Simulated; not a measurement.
# Cs3C: a trial structure relaxed, part 2 of 2

The task: take a trial cell of Cs3C to zero force and stress.

DFT PBE, scalar-relativistic, plane waves, PAW. Earlier steps stand in the parts before.

**4. Final relaxation**

File input.yaml:

```yaml
crystal:
  lattice:
    - [0.0, 4.46194936, 4.46194936]
    - [4.46194936, 0.0, 4.46194936]
    - [4.46194936, 4.46194936, 0.0]
  atoms:
    - { symbol: Cs, position: [0.25, 0.25, 0.25] }
    - { symbol: Cs, position: [0.75, 0.75, 0.75] }
    - { symbol: Cs, position: [0.5, 0.5, 0.5] }
    - { symbol: C, position: [0.0, 0.0, 0.0], spin: 1.3 }
basis:
  ecutwfc: 420
kpoints:
  mp_grid: { grid: [10, 10, 10] }
hamiltonian:
  xc: pbe
scf:
  occupations: { method: gaussian, width: 0.1 }
output:
  forces: true
  stress: true
  eigenvalues: true
  populations: true
magnetization:
  spin_polarized: true
relax:
  adjacent_minimum: "off"
  f_tol: 0.01
  max_steps: 80
  cell: { stress_tol: 0.05 }
```

Command:

```bash
$ dft run input.yaml --threads 1 --pin off --max-ram 2560MiB --backend cpu --events-out ev --progress --plain --runs-dir out
```

Output:

```text
Warning: RAYON_NUM_THREADS=1 ignored (pool sized by the plan → 1); use --threads N
Engine: dft, aarch64-unknown-linux-gnu
Pseudopotentials: kind: paw
Pseudopotential: Cs, paw, valence charge 9, recommended cutoff 420 eV (normal), Cs.paw
Pseudopotential: C, paw, valence charge 4, recommended cutoff 420 eV (normal), C.paw
Functional definition: PBE
  parameter kappa = 0.804
  parameter beta = 0.06672455060314922
  exchange = pbe_x(kappa = kappa, mu = beta*pi^2/3)
  correlation = pbe_c(beta = beta)
Crystal: 4 atoms, lattice volume = 177.666 Å³
Basis set: ecut = 420 eV, 3479 PW (Γ), exchange–correlation on 90×90×90 points (8 copies of the dense FFT grid, shifted against one another)
Bands: 21, of which v1, the nominal top of the filled ones, is band 16 counted from 1 (15 counted from 0)
Symmetry: 48 space group operations
Space group: Fm-3m (ITA 225), of the structure as read, at distance tolerance 5.6e-5 Å
Magnetic group: BNS 225.116 (UNI 1618), of the structure as read, at distance tolerance 5.6e-5 Å
k-points: 47 of 1000
Non-local potential: Cs, projectors of the file, l = 0: 3, l = 1: 2, l = 2: 2, l = 3: 2
Non-local potential: C, projectors of the file, l = 0: 2, l = 1: 2, l = 2: 1
PAW form: soft (Blöchl's): semilocal exchange-correlation on the pseudo side does not see the compensation charge
PAW one-centre angular grid: Cs, 194 points (default); XC on 64 Gauss nodes
PAW one-centre angular grid: C, 110 points (default); XC on 64 Gauss nodes
Initial density: superposition of atomic densities (chi_scale 0.1, normalization cell, long waves kept (reshape's long-wave potential 0.00 eV rms))
Starting moments: Σ|m| = 1.3 μB on 1 of 4 sites
Initial wavefunctions: pseudopotential atomic-orbital guess
Functional: x = pbe(κ = 0.804, μ = 0.2195149727645171), c = pbe(β = 0.06672455060314922)
iter 1 solved again at ethr=1.87e-3 eV; its pass at ethr=3.10e-3 eV (dr2=5.80e-1 eV) is discarded
SCF iter   1: F=—  HF=-17257.629913 eV  |F-HF|=—  |Δ(HF+E_count)|=         —  Δρ=1.19e-2 (↑1.19e-2 ↓5.77e-3)  dr2=6.14e-1  dr2_m=2.12e-2  M=1.035 μB ∫|m|=1.446 μB  β_m=0.30  ethr=1.87e-3  ⟨swp⟩=1.0  Hψ=13442  notcnv=0
preconditioner: auto → Kerker (q_TF=auto, 2.039 Å⁻¹)  [metal: Δε(μ)=0.000 eV  Ē_g=9.705 eV  σ=0.100 eV  W_gap=0.00  n_scr=26 (ndim 8)  ℏωp=13.9 eV  f_vac=0.000  D(μ)=3.84/eV (n_scr^D=14)]
spin=Collinear: Kerker preconditioning applied to the charge; magnetization (m = ρ↑ − ρ↓) channel mixes plain (no charge-response kernel on spin).
SCF iter   2: F=—  HF=-17257.576878 eV  |F-HF|=—  |Δ(HF+E_count)|=   5.30e-2  Δρ=6.08e-3 (↑6.08e-3 ↓3.15e-3)  dr2=2.38e-1  dr2_m=7.58e-3  M=1.030 μB ∫|m|=1.453 μB  β_m=0.30  ethr=1.87e-3  ⟨swp⟩=2.0  Hψ=2531  notcnv=0
SCF iter   3: F=—  HF=-17257.573343 eV  |F-HF|=—  |Δ(HF+E_count)|=   3.53e-3  Δρ=4.23e-3 (↑4.23e-3 ↓2.44e-3)  dr2=1.84e-1  dr2_m=3.75e-3  M=1.028 μB ∫|m|=1.456 μB  β_m=0.30  ethr=7.67e-4  ⟨swp⟩=1.1  Hψ=2310  notcnv=0  defer=4
SCF iter   4: F=—  HF=-17257.546455 eV  |F-HF|=—  |Δ(HF+E_count)|=   2.69e-2  Δρ=1.37e-3 (↑1.37e-3 ↓1.24e-3)  dr2=7.04e-3  dr2_m=1.16e-3  M=1.029 μB ∫|m|=1.463 μB  β_m=0.30  ethr=5.93e-4  ⟨swp⟩=4.0  Hψ=3818  notcnv=0  defer=5
SCF iter   5: F=—  HF=-17257.550603 eV  |F-HF|=—  |Δ(HF+E_count)|=   4.15e-3  Δρ=1.00e-3 (↑1.00e-3 ↓9.17e-4)  dr2=3.64e-3  dr2_m=6.16e-4  M=1.028 μB ∫|m|=1.469 μB  β_m=1.00  ethr=2.27e-5  ⟨swp⟩=1.5  Hψ=2398  notcnv=0  defer=5
SCF iter   6: F=—  HF=-17257.555718 eV  |F-HF|=—  |Δ(HF+E_count)|=   5.12e-3  Δρ=2.21e-4 (↑2.04e-4 ↓2.21e-4)  dr2=2.53e-4  dr2_m=2.61e-5  M=1.027 μB ∫|m|=1.487 μB  β_m=1.00  ethr=1.18e-5  ⟨swp⟩=2.3  Hψ=3152  notcnv=0  defer=5
SCF iter   7: F=—  HF=-17257.556142 eV  |F-HF|=—  |Δ(HF+E_count)|=   4.24e-4  Δρ=1.39e-4 (↑1.30e-4 ↓1.39e-4)  dr2=1.46e-4  dr2_m=1.50e-6  M=1.027 μB ∫|m|=1.494 μB  β_m=1.00  ethr=8.16e-7  ⟨swp⟩=2.3  Hψ=2697  notcnv=0  defer=5
SCF iter   8: F=—  HF=-17257.556341 eV  |F-HF|=—  |Δ(HF+E_count)|=   1.99e-4  Δρ=9.15e-5 (↑9.15e-5 ↓3.66e-5)  dr2=7.62e-5  dr2_m=1.80e-6  M=1.027 μB ∫|m|=1.498 μB  β_m=1.00  ethr=4.71e-7  ⟨swp⟩=2.0  Hψ=3099  notcnv=0  defer=5
SCF iter   9: F=—  HF=-17257.556405 eV  |F-HF|=—  |Δ(HF+E_count)|=   6.35e-5  Δρ=3.90e-5 (↑3.18e-5 ↓3.90e-5)  dr2=5.76e-6  dr2_m=8.18e-7  M=1.027 μB ∫|m|=1.500 μB  β_m=1.00  ethr=2.46e-7  ⟨swp⟩=2.0  Hψ=2191  notcnv=0  defer=36
SCF iter  10: F=—  HF=-17257.556426 eV  |F-HF|=—  |Δ(HF+E_count)|=   2.10e-5  Δρ=3.07e-5 (↑1.19e-5 ↓3.07e-5)  dr2=6.02e-6  dr2_m=2.66e-7  M=1.027 μB ∫|m|=1.502 μB  β_m=1.00  ethr=1.86e-8  ⟨swp⟩=2.5  Hψ=3262  notcnv=0  defer=36
SCF iter  11: F=—  HF=-17257.556437 eV  |F-HF|=—  |Δ(HF+E_count)|=   1.17e-5  Δρ=1.42e-5 (↑1.42e-5 ↓1.09e-5)  dr2=2.09e-7  dr2_m=1.83e-7  M=1.027 μB ∫|m|=1.503 μB  β_m=0.30  ethr=1.86e-8  ⟨swp⟩=2.3  Hψ=2515  notcnv=0  defer=36
Mixer restart at iter 11: flushing history
spin-set hold released at iteration 11 (site moments contracting): the magnetisation degrees of freedom join the quasi-Newton model from the next iteration; the mixer history was flushed
SCF iter  12: F=—  HF=-17257.556444 eV  |F-HF|=—  |Δ(HF+E_count)|=   6.35e-6  Δρ=1.17e-5 (↑1.17e-5 ↓1.02e-5)  dr2=9.74e-8  dr2_m=1.54e-7  M=1.027 μB ∫|m|=1.503 μB  β_m=0.65  ethr=3.23e-10  ⟨swp⟩=8.6  Hψ=8811  notcnv=0
SCF iter  13: F=—  HF=-17257.556450 eV  |F-HF|=—  |Δ(HF+E_count)|=   6.67e-6  Δρ=8.18e-6 (↑8.18e-6 ↓4.38e-6)  dr2=5.56e-8  dr2_m=6.12e-8  M=1.027 μB ∫|m|=1.504 μB  β_m=0.82  ethr=3.14e-10  ⟨swp⟩=5.5  Hψ=8028  notcnv=0
SCF iter  14: F=—  HF=-17257.556450 eV  |F-HF|=—  |Δ(HF+E_count)|=   9.56e-8  Δρ=5.24e-6 (↑2.14e-6 ↓5.24e-6)  dr2=6.64e-8  dr2_m=2.14e-8  M=1.027 μB ∫|m|=1.504 μB  β_m=0.91  ethr=1.79e-10  ⟨swp⟩=3.7  Hψ=5203  notcnv=0
SCF iter  15: F=—  HF=-17257.556451 eV  |F-HF|=—  |Δ(HF+E_count)|=   5.39e-8  Δρ=1.88e-6 (↑1.88e-6 ↓1.26e-6)  dr2=3.32e-9  dr2_m=3.68e-9  M=1.027 μB ∫|m|=1.505 μB  β_m=0.96  ethr=1.79e-10  ⟨swp⟩=4.1  Hψ=5467  notcnv=0
SCF iter  16: F=-17257.556451 eV  HF=-17257.556451 eV  |F-HF|=6.62e-10  |Δ(HF+E_count)|=   9.32e-9  Δρ=2.77e-7 (↑1.53e-7 ↓2.77e-7)  dr2=1.17e-9  dr2_m=2.06e-11  M=1.027 μB ∫|m|=1.505 μB  ethr=1.07e-11  ⟨swp⟩=4.0  Hψ=5260  notcnv=0
SCF 1 converged in 16 iterations: F = -17257.556451 eV  dr2 = 1.17e-9
relax step   1: F+E_penalty+E_count = -17257.55645052 eV  Δ(F+E_penalty+E_count) = +0.000e0 eV  max|allowed force component| = 9.830e-18 eV/Å  Δτ_max = 0.0000 Å  P = -0.264 GPa  Ω = 177.666 Å³  (16 SCF iters, dr2 threshold 1.00e-7 eV, accepted)
[... 14 lines left out ...]
relax step   2: F+E_penalty+E_count = -17257.55952569 eV  Δ(F+E_penalty+E_count) = -3.075e-3 eV  max|allowed force component| = 2.891e-17 eV/Å  Δτ_max = 0.0000 Å  P = -0.224 GPa  Ω = 175.844 Å³  energy of the carried Pulay correction = +2.994e-4 eV  (6 SCF iters, dr2 threshold 1.75e-7 eV, accepted)
[... 15 lines left out ...]
relax step   3: F+E_penalty+E_count = -17257.56727453 eV  Δ(F+E_penalty+E_count) = -7.749e-3 eV  max|allowed force component| = 5.320e-17 eV/Å  Δτ_max = 0.0000 Å  P = +0.034 GPa  Ω = 166.517 Å³  energy of the carried Pulay correction = +1.882e-3 eV  (8 SCF iters, dr2 threshold 1.25e-7 eV, accepted)
[... 14 lines left out ...]
relax step   4: F+E_penalty+E_count = -17257.56716686 eV  Δ(F+E_penalty+E_count) = +1.077e-4 eV  max|allowed force component| = 4.106e-17 eV/Å  Δτ_max = 0.0000 Å  P = -0.007 GPa  Ω = 167.698 Å³  energy of the carried Pulay correction = +1.677e-3 eV  (9 SCF iters, accepted)
[... 10 lines left out ...]
relax step   5: F+E_penalty+E_count = -17257.56584369 eV  Δ(F+E_penalty+E_count) = +1.323e-3 eV  max|allowed force component| = 2.486e-17 eV/Å  Δτ_max = 0.0000 Å  P = -0.018 GPa  Ω = 167.698 Å³  stress off target by 1.79e-2 GPa  SCF on the basis re-selected at this cell (its energy is not comparable with the rows above)  (5 SCF iters)
basis re-selected at this cell: Δ(F+E_penalty+E_count) = +1.323e-3 eV, ΔP = -0.011 GPa vs the last step (what re-selecting the basis moved, of the pressure what is left beyond the Pulay correction that the steps carried, after the strain that the cell walked since its last selection, with what the two solves' SCF thresholds leave and, on support functions, any second-order correction that the steps lacked; it is no measure of the basis error at this ecutwfc). This SCF's stress stands 1.79e-2 GPa from its target on what of the cell is left free (relax.cell.stress_tol is 5.00e-2 GPa) and its largest allowed force component is 2.49e-17 eV/Å (relax.f_tol is 1.00e-2 eV/Å): within both
SCF converged after 5 iterations
Magnetization: 1.0037 μB (16.0019 up, 14.9981 down)
Absolute magnetization: 1.4046 μB (∫|ρ↑−ρ↓|, with the PAW one-centre terms)
Spin contamination: 0.1062 ħ² per cell (⟨S²⟩ above its minimum at these occupations)
Per-site moments (μB) at R_I (Å): [(-0.012790952725161332, 1.5635802292625742), (-0.012790952725161496, 1.5635802292625738), (-0.04591538279772507, 1.563580229262574), (1.0954938601465531, 1.5635802292625738)]
Free energy (F): -17257.565844 eV
Harris-Foulkes:  -17257.565844 eV  (|F-HF|=6.18e-11)
Internal energy: -17257.545890 eV  (E = F + TS)
E sigma→0 (E₀):  -17257.555867 eV
Entropy (-TS):   -0.019954 eV (-4.988 meV/atom)
Fermi energy:    6.638303 eV
--- Per-component energies (eV) ---
  E_band       = -147.112505
  E_kinetic    = 504.558648
  E_local      = -771.095339  (includes V_loc(G=0)·N_el)
  E_nonlocal   = 118.385263
  E_hartree    = 251.373764
  E_xc         = -567.801192
  E_vxc        = -434.798520  (∫ρ·V_xc dr)
  E_paw        = -15297.874012  (= ΣΔE_a)
  E_vpaw       = -66.910118  (= ΣTr[D̂ρ^β])
  E_aug_tail   = -0.000001  (compensation charges beyond the density's cutoff)
  E_ewald      = -1495.093020
  E_smearing   = -0.019954  (= −TS)
  E_closure    = 0.000000  (closes the sum)
  Σ components = -17257.565844   (vs F -17257.565844, Δ=0.00e0)
--- Forces (eV/Å), atoms counted from 1 ---
  atom   1  Cs    -0.00000000    -0.00000000    -0.00000000
  atom   2  Cs     0.00000000     0.00000000    -0.00000000
  atom   3  Cs     0.00000000    -0.00000000    -0.00000000
  atom   4  C     -0.00000000     0.00000000     0.00000000
  max |Σ_I F_I| component: 4.63e-18 eV/Å
--- Stress (GPa, compression-positive) ---
       -0.017911      -0.000000      -0.000000
       -0.000000      -0.017911      -0.000000
       -0.000000      -0.000000      -0.017911
  P = ⅓ Tr σ = -0.0179 GPa (-0.179 kbar)
--- Band table (eV; the first three rows and the last of 94) ---
  k-point 0 ↑: bands = ["-17.7060", "-16.8586", "-16.8204", "-4.7295", "-4.7295", "-4.7295", "-3.9759", "-3.9759", "-3.9759", "-3.3253", "-3.3253", "-3.3253", "-1.7472", "5.8322", "5.8322", "5.8322", "6.4371", "7.0136", "7.0136", "9.4106", "9.4106"]
  k-point 1 ↑: bands = ["-17.7019", "-16.8610", "-16.8230", "-4.7477", "-4.7446", "-4.7446", "-3.9555", "-3.9555", "-3.9221", "-3.3743", "-3.3292", "-3.3292", "-1.7241", "5.6850", "5.8078", "5.8078", "6.7327", "7.1433", "7.1433", "9.2078", "9.3292"]
  k-point 2 ↑: bands = ["-17.6909", "-16.8667", "-16.8307", "-4.7808", "-4.7808", "-4.7799", "-3.9056", "-3.9056", "-3.8025", "-3.4862", "-3.3393", "-3.3393", "-1.6770", "5.5651", "5.7669", "5.7669", "7.2641", "7.4868", "7.4868", "8.7557", "9.1440"]
  k-point 46 ↓: bands = ["-17.6653", "-16.8861", "-16.8738", "-5.0869", "-4.9066", "-4.7526", "-4.0743", "-3.5052", "-3.4893", "-3.4843", "-3.4799", "-3.4580", "-0.3311", "6.3537", "6.5047", "6.8287", "7.8409", "7.9041", "8.1789", "8.3426", "8.6268"]
--- Relaxed structure (4 steps of the walk, 4 accepted, 1 SCFs on fresh bases) ---
  F+E_penalty+E_count = -17257.56584369 eV   max|allowed force component| = 2.486e-17 eV/Å   (the final SCF, on the basis selected at the relaxed cell)
  cell:  # Å, volume = 167.6976 Å³
    - [-9.637418509093925e-34, 4.376889533402783, 4.376889533402783]
    - [4.376889533402783, -8.686017012326702e-34, 4.376889533402783]
    - [4.376889533402783, 4.376889533402783, -1.9804278018480903e-33]
  atoms:
    - { symbol: Cs, position: [0.25, 0.25, 0.25] }
    - { symbol: Cs, position: [0.75, 0.75, 0.75] }
    - { symbol: Cs, position: [0.5, 0.5, 0.5] }
    - { symbol: C, position: [-1.4586341552672289e-33, 1.4036682375555222e-33, 1.5386382287463846e-33] }
--- Löwdin populations: 4 sites ---
  site symbol       q [e]    m [muB]
     0     Cs      8.3621    -0.0460
     1     Cs      8.3621    -0.0460
     2     Cs      8.2762    -0.0421
     3      C      5.2079     1.2580
  spilling = 0.025539 (of n_electrons = 31.000000)
```

Wall time 4.9 min (1 thread of Arm Neoverse N1, shared host); peak memory 0.62 GiB.

The steps of the relaxation:

| step | E - E(step 1) (eV/cell) | largest force component (eV/Å) | pressure (GPa) | volume (Å³) |
| --- | --- | --- | --- | --- |
| 1 | 0.0000 | 0.0000 | -0.26 | 177.67 |
| 2 | -0.0031 | 0.0000 | -0.22 | 175.84 |
| 3 | -0.0108 | 0.0000 | 0.03 | 166.52 |
| 4 | -0.0107 | 0.0000 | -0.01 | 167.70 |
| 5 | -0.0094 | 0.0000 | -0.02 | 167.70 |

Step 1 is the start. Step 5 repeats the geometry before it on a plane-wave basis chosen anew for that cell, so its energy need not be comparable with the rows above.

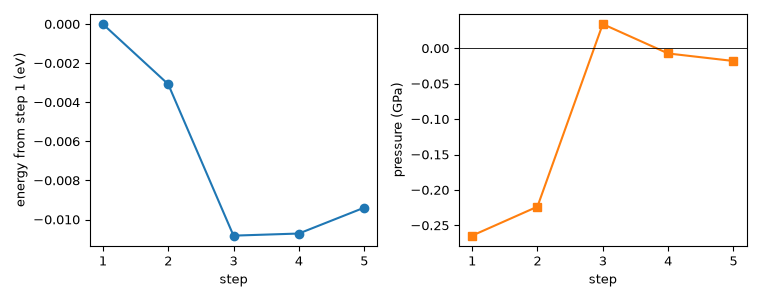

Energy and pressure along the relaxation.

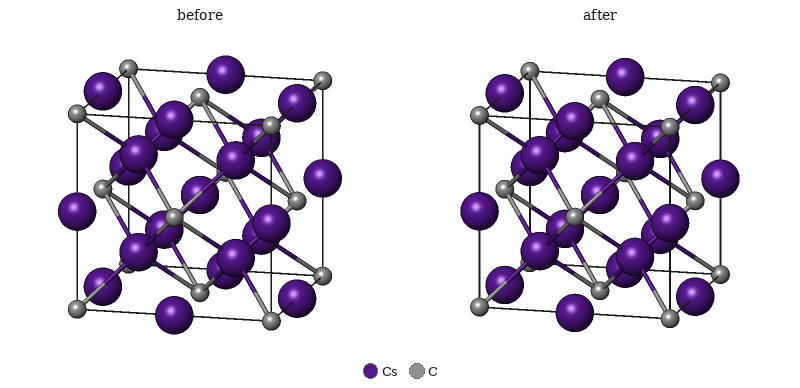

Before and after, at one scale.

Lengths and angles in the start's conventional setting:

|  | before | after | change |
| --- | --- | --- | --- |
| a (Å) | 8.924 | 8.754 | -1.9 % |
| b (Å) | 8.924 | 8.754 | -1.9 % |
| c (Å) | 8.924 | 8.754 | -1.9 % |
| volume (Å³/atom) | 44.42 | 41.92 | -5.6 % |
| shortest distance (Å) | 3.864 | 3.790 | -1.9 % |
| space group (0.01 Å) | Fm-3m | Fm-3m | same |

The run keeps the 48 symmetry operations of the start, so it could not have lowered the symmetry.

Site by site:

| atom | moment in the atom's sphere (μB) | Löwdin electrons |
| --- | --- | --- |
| Cs1 | -0.01 | 8.36 |
| Cs2 | -0.01 | 8.36 |
| Cs3 | -0.05 | 8.28 |
| C4 | 1.10 | 5.21 |

The Löwdin counts miss 0.79 of the 31 electrons, which the atomic orbitals do not span, so they are no charges.

**5. Results**

The summary covers parts 1 to 2. Changes of volume or cell count from the first structure of part 1.

| quantity | value |
| --- | --- |
| symmetry at the end (tolerance 0.05 Å) | space group Fm-3m (No. 225) |
| conventional cell | a = 8.754 Å, b = 8.754 Å, c = 8.754 Å, α = 90.00°, β = 90.00°, γ = 90.00° |
| volume | 41.92 Å³/atom |
| energy over the elements | +1.42 eV/atom |
| gap on the mesh | none (metal) |
| total moment | 1.00 μB/cell |

What this shows: The space group Fm-3m (No. 225) is kept, and the volume per atom shrinks by 5.6 % from the first guess. With a positive formation energy it can't be a ground state. No finished test with a distortion of lower symmetry is shown, so the end may be a saddle point. Other magnetic orders were not searched.
